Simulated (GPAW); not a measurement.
## Local fields in the dielectric function of Mg2Si (Fm-3m)

Aim: the dielectric function of Mg2Si (Fm-3m), with and without local fields.

Method: PBE and many-body steps on it, plane waves, in GPAW 26.7.0.

**1. The starting structure**

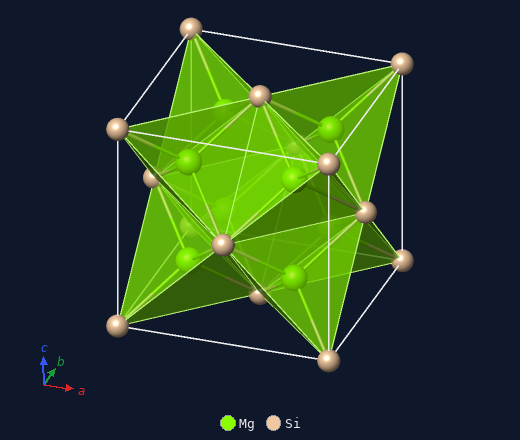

The starting structure, seen from a free direction (magnesium green, silicon light orange). This picture shows the conventional cell, with its axes. Some periodic images of atoms are drawn too.

Structure file:

```cif
data_structure
_symmetry_space_group_name_H-M 'Fm-3m'
_symmetry_Int_Tables_number 225
_cell_length_a 6.3500
_cell_length_b 6.3500
_cell_length_c 6.3500
_cell_angle_alpha 90.000
_cell_angle_beta 90.000
_cell_angle_gamma 90.000
_cell_volume 256.05
loop_
_atom_site_label
_atom_site_type_symbol
_atom_site_symmetry_multiplicity
_atom_site_Wyckoff_symbol
_atom_site_fract_x
_atom_site_fract_y
_atom_site_fract_z
_atom_site_occupancy
Mg1 Mg 8 c 0.25000 0.75000 0.75000 1
Si1 Si 4 a 0.00000 0.00000 0.00000 1
```

The cell and positions come from the Crystallography Open Database and are kept as given unless a step says otherwise.

**2. Empty states on the mesh, 8×8×8 mesh, 85 bands**

This step: GPAW 26.7.0; DFT, PBE, plane waves, PAW.

The sums over transitions need many empty states on a uniform mesh; this step solves for them.

run.py

```python
import json
import numpy as np
from gpaw.mpi import world
from gpaw import GPAW

calc = GPAW('gs.gpw').fixed_density(kpts={'size': (8, 8, 8), 'gamma': True},
    nbands=99,
    convergence={'bands': 85},
    txt='nscf.txt')
calc.write('full.gpw', mode='all')
res = {}
kpts = calc.get_ibz_k_points()
res['kpts'] = kpts
res['eigenvalues'] = [calc.get_eigenvalues(kpt=k) for k in range(len(kpts))]
res['n_electrons'] = calc.get_number_of_electrons()

if world.rank == 0:
    with open('result.json', 'w') as f:
        json.dump(res, f, default=lambda x: x.tolist())
```

On the command line:

```bash
> mpirun -n 8 gpaw python run.py
```

Numbers of over 12 decimals in the logs are rounded to 6 here.

The log of the run:

```text
Diagonalizing LCAO Hamiltonian
Converting LCAO to pw mode
convergence criteria:
- Maximum integral of absolute [eigenst]ate change: 4e-08 eV^2 / valence electron
maximum number of iterations: 100

SCF iterations
|iter     |     time |      energy | eigst |  dens |
|iter:   1|  |             | +4.02 |       |
|iter:   2|  |             | +2.78 |       |
|iter:   3|  |             | +1.63 |       |
[...]
|iter:  11|  |             | -6.16 |       |
|iter:  12|  |             | -6.93 |       |
|iter:  13|  |             | -7.60c|       |
SCF steps: 13
  __  _  _
 | _ |_)|_||  |
 |__||  | ||/\| - 26.7.0

Input parameters:
  mode=PW(ecut=450.000000),
  convergence={'bands': 85},
  gpts=array([24, 24, 24]),
  kpts=MonkhorstPack(size=(8, 8, 8), gamma=True),
  maxiter=100,
  nbands=99,
  occupations=Occupations(name='fermi-dirac', width=0.001, fixmagmom=False),
  parallel={},
  xc=XC(name='PBE')
# Writing to full.gpw (mode='all')
  [... matrices ...]

timing:  # [seconds]
  Total: 0.050  # ━━━━━━━━━━━━━━━━━━━━━━━━━━━━━━━━━━━━━━━━━━━━━━━━━━━━━━━━━━━
```

Run time: 17 s. Hardware: 8 MPI ranks of Arm Neoverse V2, shared host; peak memory 1.4 GiB.

This step gave:

* gap: 0.2040 eV
* k of the valence top: 0, 0, 0
* k of the conduction bottom: 0.5, 0.5, 0
* least direct gap: 1.883 eV
* k points computed: 29
* lowest point of the top converged band, above the valence top: 53.8733 eV

On this mesh the gap is 0.204 eV.

**3. RPA response**

The response function is computed on a frequency grid, with local fields up to the given cutoff.

This step: linear response, RPA, on PBE, plane waves, PAW.

run.py

```python
import json
import numpy as np
from gpaw.mpi import world
from gpaw.response.df import DielectricFunction

df = DielectricFunction('full.gpw',
    ecut=50,
    nbands=85,
    eta=0.2,
    frequencies={'type': 'nonlinear', 'domega0': 0.05, 'omega2': 10.0},
    intraband=False,
    txt='df.txt')
res = {'optical': {}, 'eels': []}
for d in 'x':
    y0, y = df.get_dielectric_function(direction=d, xc='RPA', filename=None)
    res['optical'][d] = [y0.real, y0.imag, y.real, y.imag]
res['w'] = df.get_frequencies()
for q_c in [[0.125, 0, 0], [0.25, 0, 0], [0.5, 0, 0], [0.75, 0, 0], [1.25, 0, 0]]:
    res['eels'].append(df.get_eels_spectrum(q_c=q_c, xc='RPA', filename=None))

if world.rank == 0:
    with open('result.json', 'w') as f:
        json.dump(res, f, default=lambda x: x.tolist())
```

On the command line:

```bash
> mpirun -n 8 gpaw python run.py
```

The log of the run:

```text
Using integrator: PointIntegrator
NonLinearFrequencyDescriptor(from 0.000 to 135.886 eV, 411 points)
Nonperiodic BCs:  [False False False]
Using integrator: PointIntegrator
NonLinearFrequencyDescriptor(from 0.000 to 135.886 eV, 411 points)
Nonperiodic BCs:  [False False False]

Calculating chi0 body with:
    Ground state adapter containing:
    Number of spins: 1
    Number of kpoints: 512
    Number of irreducible kpoints: 29
    Number of completely occupied states: 12
    Number of partially occupied states: 12
    Occupied states memory: 2.53125 M / cpu

    Linear response parametrization:
    q_c: [0.0, 0.0, 0.0]
    Number of frequency points: 411
    Planewave cutoff: 50.0
    Number of bands: 85
    Number of planewaves: 59
    Broadening (eta): 0.2
    comm.size: 8
    kncomm.size: 8
    blockcomm.size: 1

    Memory estimate of potentially large arrays:
        chi0_wGG: 21.830612 M / cpu
Integrating chi0 body.

Symmetries of q_c:
    Direct symmetries (Uq -> q): 48
    Indirect symmetries (TUq -> q): 0
In total 48 allowed symmetries.

  [... matrices ...]
29 groups of equivalent kpoints. 94.3359375% reduction.

Integral kind: spectral function

Calculating chi0 optical extensions with:
    Ground state adapter containing:
    Number of spins: 1
    Number of kpoints: 512
    Number of irreducible kpoints: 29
    Number of completely occupied states: 12
    Number of partially occupied states: 12
    Occupied states memory: 2.53125 M / cpu

    Linear response parametrization:
    Number of frequency points: 411
    Planewave cutoff: 50.0
    Number of bands: 85
    Number of planewaves: 59
    Broadening (eta): 0.2
Integrating chi0 head and wings.

Symmetries of q_c:
    Direct symmetries (Uq -> q): 48
    Indirect symmetries (TUq -> q): 0
In total 48 allowed symmetries.

  [... matrices ...]
29 groups of equivalent kpoints. 94.3359375% reduction.

Integral kind: spectral function wings

Calculating chi0 body with:
    Ground state adapter containing:
    Number of spins: 1
    Number of kpoints: 512
    Number of irreducible kpoints: 29
    Number of completely occupied states: 12
    Number of partially occupied states: 12
    Occupied states memory: 2.53125 M / cpu

    Linear response parametrization:
    q_c: [0.125, 0.0, 0.0]
    Number of frequency points: 411
    Planewave cutoff: 50.0
    Number of bands: 85
    Number of planewaves: 58
    Broadening (eta): 0.2
    comm.size: 8
    kncomm.size: 8
    blockcomm.size: 1

    Memory estimate of potentially large arrays:
        chi0_wGG: 21.096863 M / cpu
Integrating chi0 body.

Symmetries of q_c:
    Direct symmetries (Uq -> q): 6
    Indirect symmetries (TUq -> q): 0
In total 6 allowed symmetries.

  [... matrices ...]
120 groups of equivalent kpoints. 76.5625% reduction.

Integral kind: spectral function

[... 4 further calls ...]
```

Elapsed: 20 s, on 8 MPI ranks; peak memory 2.2 GiB.

This step gave:

- ε at zero frequency: 15.79
- the same without local fields: 18.24

The static value is 15.79.

The ε₂ has structure finer than the step of the table below, so its rows give means over 2.5 eV, whole bins alone (the curve runs from 0 to 39.8 eV). Peaks (eV: height): xx, no local fields 2.60: 47.4; xx, local fields 2.60: 39.9.

RPA, broadening 0.2 eV. The ε₂ by photon energy; means over each step:

```
photon energy (eV)  xx, no local fields  xx, local fields
               2.5                 21.5              17.7
               5.0                 6.24              6.48
               7.5                 1.10              1.47
              10.0                0.308             0.440
              12.5                0.144             0.197
              15.0               0.0809             0.142
              17.5               0.0516            0.0991
              20.0               0.0322            0.0969
              22.5               0.0203            0.0568
              25.0               0.0146            0.0288
              27.5               0.0140            0.0172
              30.0               0.0114            0.0138
              32.5              0.00845            0.0105
              35.0              0.00709           0.00889
              37.5              0.00639           0.00828
```

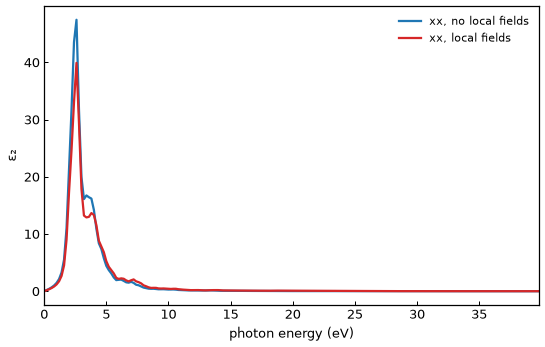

ε₂ against photon energy.

The loss function, xx has structure finer than the step of the table below, so its rows give means over 2 eV, whole bins alone (the curve runs from 0 to 39.8 eV). Peaks (eV: height): 12.8: 6.10.

Optical limit, local fields. The loss function, xx by energy loss; means over each step:

```csv
energy loss (eV),"loss function, xx"
2,0.0164
4,0.0694
6,0.135
8,0.224
10,0.650
12,3.29
14,2.91
16,0.808
18,0.349
20,0.270
22,0.155
24,0.0768
26,0.0413
28,0.0251
30,0.0198
32,0.0148
34,0.0121
36,0.0113
38,0.00925
```

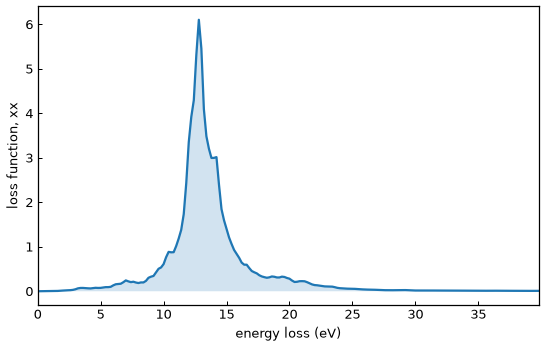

Loss function, xx, plotted against energy loss.

The -Im 1/eps(q) has structure finer than the step of the table below, so its rows give means over 5 eV, whole bins alone (the curve runs from 0 to 39.8 eV). Peaks (eV: height): q = 0.214 1/A 12.6: 4.57; q = 0.428 1/A 13.6: 4.10; q = 0.857 1/A 15.4: 2.67; q = 1.285 1/A 17.8: 1.55; q = 2.142 1/A 20.0: 0.359, 28.0: 0.461.

RPA, local fields; q along the first reciprocal vector. The -Im 1/eps(q) by energy loss; means over each step:

```csv
energy loss (eV),q = 0.214 1/A,q = 0.428 1/A,q = 0.857 1/A,q = 1.285 1/A,q = 2.142 1/A
5,0.0942,0.0842,0.0815,0.101,0.0868
10,1.10,0.808,0.459,0.290,0.146
15,1.98,2.15,1.86,0.779,0.222
20,0.252,0.267,0.516,1.11,0.319
25,0.0594,0.0618,0.0823,0.242,0.369
30,0.0227,0.0266,0.0371,0.0702,0.352
35,0.0141,0.0153,0.0200,0.0263,0.182
```

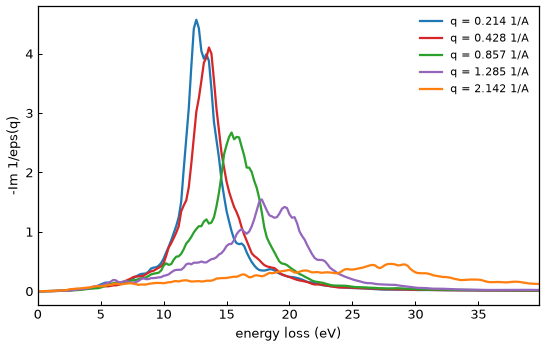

-Im 1/eps(q) against energy loss.

**4. ALDA response**

This step: linear response, ALDA, on PBE, plane waves, PAW.

Edit run.py of step 3 so:

```diff
@@ -14,7 +14,7 @@
 for d in 'x':
-    y0, y = df.get_dielectric_function(direction=d, xc='RPA', filename=None)
+    y0, y = df.get_dielectric_function(direction=d, xc='ALDA', filename=None)
     res['optical'][d] = [y0.real, y0.imag, y.real, y.imag]
 res['w'] = df.get_frequencies()
-for q_c in [[0.125, 0, 0], [0.25, 0, 0], [0.5, 0, 0], [0.75, 0, 0], [1.25, 0, 0]]:
-    res['eels'].append(df.get_eels_spectrum(q_c=q_c, xc='RPA', filename=None))
+for q_c in [[0.5, 0, 0]]:
+    res['eels'].append(df.get_eels_spectrum(q_c=q_c, xc='ALDA', filename=None))
```

On the command line:

```bash
> mpirun -n 8 gpaw python run.py
```

The log of the run:

```text
Using integrator: PointIntegrator
NonLinearFrequencyDescriptor(from 0.000 to 135.886 eV, 411 points)
Nonperiodic BCs:  [False False False]
Using integrator: PointIntegrator
NonLinearFrequencyDescriptor(from 0.000 to 135.886 eV, 411 points)
Nonperiodic BCs:  [False False False]

Calculating chi0 body with:
    Ground state adapter containing:
    Number of spins: 1
    Number of kpoints: 512
    Number of irreducible kpoints: 29
    Number of completely occupied states: 12
    Number of partially occupied states: 12
    Occupied states memory: 2.53125 M / cpu

    Linear response parametrization:
    q_c: [0.0, 0.0, 0.0]
    Number of frequency points: 411
    Planewave cutoff: 50.0
    Number of bands: 85
    Number of planewaves: 59
    Broadening (eta): 0.2
    comm.size: 8
    kncomm.size: 8
    blockcomm.size: 1

    Memory estimate of potentially large arrays:
        chi0_wGG: 21.830612 M / cpu
Integrating chi0 body.

Symmetries of q_c:
    Direct symmetries (Uq -> q): 48
    Indirect symmetries (TUq -> q): 0
In total 48 allowed symmetries.

  [... matrices ...]
29 groups of equivalent kpoints. 94.3359375% reduction.

Integral kind: spectral function

Calculating chi0 optical extensions with:
    Ground state adapter containing:
    Number of spins: 1
    Number of kpoints: 512
    Number of irreducible kpoints: 29
    Number of completely occupied states: 12
    Number of partially occupied states: 12
    Occupied states memory: 2.53125 M / cpu

    Linear response parametrization:
    Number of frequency points: 411
    Planewave cutoff: 50.0
    Number of bands: 85
    Number of planewaves: 59
    Broadening (eta): 0.2
Integrating chi0 head and wings.

Symmetries of q_c:
    Direct symmetries (Uq -> q): 48
    Indirect symmetries (TUq -> q): 0
[...]
In total: 0.999991 of the surface norm square could be covered on average

    RSHE of atom 2
      (l,m)   max weight  avg weight  included
[...]
[... further lines of this kind ...]
      In total: 1.000000 of the surface norm square is covered on average
      In total: 1.000000 of the surface norm square could be covered on average

  [... matrices ...]

Calculating chi0 body with:
    Ground state adapter containing:
    Number of spins: 1
    Number of kpoints: 512
    Number of irreducible kpoints: 29
    Number of completely occupied states: 12
    Number of partially occupied states: 12
    Occupied states memory: 2.53125 M / cpu

    Linear response parametrization:
    q_c: [0.5, 0.0, 0.0]
    Number of frequency points: 411
    Planewave cutoff: 50.0
    Number of bands: 85
    Number of planewaves: 52
    Broadening (eta): 0.2
    comm.size: 8
    kncomm.size: 8
    blockcomm.size: 1

    Memory estimate of potentially large arrays:
        chi0_wGG: 16.957763671875 M / cpu
Integrating chi0 body.

Symmetries of q_c:
    Direct symmetries (Uq -> q): 12
    Indirect symmetries (TUq -> q): 0
In total 12 allowed symmetries.

  [... matrices ...]
65 groups of equivalent kpoints. 87.3046875% reduction.

Integral kind: spectral function

Calculating ALDA kernel
Calculating f(G)
    Calculating PAW corrections

    RSHE of atom 0
      (l,m)   max weight  avg weight  included
[...]
(4,-2)  0.00000000  0.00000000  yes
      (4,-1)  0.00000000  0.00000000  yes
      In total: 0.999991 of the surface norm square is covered on average
      In total: 0.999991 of the surface norm square could be covered on average

    RSHE of atom 1
      (l,m)   max weight  avg weight  included
[... further lines of this kind ...]
      In total: 0.999991 of the surface norm square is covered on average
      In total: 0.999991 of the surface norm square could be covered on average

    RSHE of atom 2
      (l,m)   max weight  avg weight  included
      In total: 1.000000 of the surface norm square is covered on average
      In total: 1.000000 of the surface norm square could be covered on average
```

Elapsed: 7.8 s, on 8 MPI ranks; peak memory 2.2 GiB; 61 s of CPU time.

Numbers from this step:

```
ε at zero frequency           : 16.71
the same without local fields : 18.24
```

The static value is 16.71.

**5. RPA response, local-field cutoff (8×8×8 mesh, 85 bands, screening to 5 eV, broadening 0.2 eV)**

This step: linear response, RPA, on PBE, plane waves, PAW.

Edit run.py of step 4 so:

```diff
@@ -6,3 +6,3 @@
 df = DielectricFunction('full.gpw',
-    ecut=50,
+    ecut=5,
     nbands=85,
@@ -14,3 +14,3 @@
 for d in 'x':
-    y0, y = df.get_dielectric_function(direction=d, xc='ALDA', filename=None)
+    y0, y = df.get_dielectric_function(direction=d, xc='RPA', filename=None)
     res['optical'][d] = [y0.real, y0.imag, y.real, y.imag]
@@ -18,3 +18,3 @@
 for q_c in [[0.5, 0, 0]]:
-    res['eels'].append(df.get_eels_spectrum(q_c=q_c, xc='ALDA', filename=None))
+    res['eels'].append(df.get_eels_spectrum(q_c=q_c, xc='RPA', filename=None))
```

On the command line:

```bash
> mpirun -n 8 gpaw python run.py
```

The log of the run:

```text
Using integrator: PointIntegrator
NonLinearFrequencyDescriptor(from 0.000 to 135.886 eV, 411 points)
Nonperiodic BCs:  [False False False]
Using integrator: PointIntegrator
NonLinearFrequencyDescriptor(from 0.000 to 135.886 eV, 411 points)
Nonperiodic BCs:  [False False False]

Calculating chi0 body with:
    Ground state adapter containing:
    Number of spins: 1
    Number of kpoints: 512
    Number of irreducible kpoints: 29
    Number of completely occupied states: 12
    Number of partially occupied states: 12
    Occupied states memory: 2.53125 M / cpu

    Linear response parametrization:
    q_c: [0.0, 0.0, 0.0]
    Number of frequency points: 411
    Planewave cutoff: 5.0
    Number of bands: 85
    Number of planewaves: 1
    Broadening (eta): 0.2
    comm.size: 8
    kncomm.size: 8
    blockcomm.size: 1

    Memory estimate of potentially large arrays:
        chi0_wGG: 0.00627136 M / cpu
Integrating chi0 body.

Symmetries of q_c:
    Direct symmetries (Uq -> q): 48
    Indirect symmetries (TUq -> q): 0
In total 48 allowed symmetries.

  [... matrices ...]
29 groups of equivalent kpoints. 94.3359375% reduction.

Integral kind: spectral function

Calculating chi0 optical extensions with:
    Ground state adapter containing:
    Number of spins: 1
    Number of kpoints: 512
    Number of irreducible kpoints: 29
    Number of completely occupied states: 12
    Number of partially occupied states: 12
    Occupied states memory: 2.53125 M / cpu

    Linear response parametrization:
    Number of frequency points: 411
    Planewave cutoff: 5.0
    Number of bands: 85
    Number of planewaves: 1
    Broadening (eta): 0.2
Integrating chi0 head and wings.

Symmetries of q_c:
    Direct symmetries (Uq -> q): 48
    Indirect symmetries (TUq -> q): 0
In total 48 allowed symmetries.

  [... matrices ...]
29 groups of equivalent kpoints. 94.3359375% reduction.

Integral kind: spectral function wings

Calculating chi0 body with:
    Ground state adapter containing:
    Number of spins: 1
    Number of kpoints: 512
    Number of irreducible kpoints: 29
    Number of completely occupied states: 12
    Number of partially occupied states: 12
    Occupied states memory: 2.53125 M / cpu

    Linear response parametrization:
    q_c: [0.5, 0.0, 0.0]
    Number of frequency points: 411
    Planewave cutoff: 5.0
    Number of bands: 85
    Number of planewaves: 2
    Broadening (eta): 0.2
    comm.size: 8
    kncomm.size: 8
    blockcomm.size: 1

    Memory estimate of potentially large arrays:
        chi0_wGG: 0.025085 M / cpu
Integrating chi0 body.

Symmetries of q_c:
    Direct symmetries (Uq -> q): 12
    Indirect symmetries (TUq -> q): 0
In total 12 allowed symmetries.

  [... matrices ...]
65 groups of equivalent kpoints. 87.3046875% reduction.

Integral kind: spectral function
```

It took 6.4 s on 8 MPI ranks; peak memory 1.9 GiB.

Numbers from this step:

* ε at zero frequency: 18.24
* the same without local fields: 18.24

The static value is 18.24.

**6. RPA response, fewer bands (8×8×8 mesh, 17 bands, screening to 50 eV, broadening 0.2 eV)**

Edit run.py of step 5 so:

```diff
@@ -6,4 +6,4 @@
 df = DielectricFunction('full.gpw',
-    ecut=5,
-    nbands=85,
+    ecut=50,
+    nbands=17,
     eta=0.2,
@@ -17,3 +17,3 @@
 res['w'] = df.get_frequencies()
-for q_c in [[0.5, 0, 0]]:
+for q_c in []:
     res['eels'].append(df.get_eels_spectrum(q_c=q_c, xc='RPA', filename=None))
```

On the command line:

```bash
> mpirun -n 8 gpaw python run.py
```

The log of the run:

```text
Using integrator: PointIntegrator
NonLinearFrequencyDescriptor(from 0.000 to 84.961 eV, 377 points)
Nonperiodic BCs:  [False False False]
Using integrator: PointIntegrator
NonLinearFrequencyDescriptor(from 0.000 to 84.961 eV, 377 points)
Nonperiodic BCs:  [False False False]

Calculating chi0 body with:
    Ground state adapter containing:
    Number of spins: 1
    Number of kpoints: 512
    Number of irreducible kpoints: 29
    Number of completely occupied states: 12
    Number of partially occupied states: 12
    Occupied states memory: 2.53125 M / cpu

[...]
Ground state adapter containing:
    Number of spins: 1
    Number of kpoints: 512
    Number of irreducible kpoints: 29
    Number of completely occupied states: 12
    Number of partially occupied states: 12
    Occupied states memory: 2.53125 M / cpu

    Linear response parametrization:
    Number of frequency points: 377
    Planewave cutoff: 50.0
    Number of bands: 17
    Number of planewaves: 59
    Broadening (eta): 0.2
Integrating chi0 head and wings.

Symmetries of q_c:
    Direct symmetries (Uq -> q): 48
    Indirect symmetries (TUq -> q): 0
In total 48 allowed symmetries.

  [... matrices ...]
29 groups of equivalent kpoints. 94.3359375% reduction.

Integral kind: spectral function wings
```

It took 3.7 s on 8 MPI ranks; peak memory 1 GiB.

Numbers from this step:

| Quantity | Value |
| --- | --- |
| ε at zero frequency | 15.43 |
| the same without local fields | 18.13 |

(Part 1 of 2 ends here.)

[Paths, hosts, dates, memory and timing lines, banners, echoed tables and standing remarks are left out of the program output.]

[Logs are printed without paths, hosts, clocks, repeated set-up lines and the standing remarks that a program may print on its own settings, such as how far it seeks lower states.]

[Runs of the session that timed out or met a known fault of the program may be left out.]

[Hosts, paths, dates, database ids (printed as entryN), source tags and the programs' standing remarks are cut or masked in the printed files.]
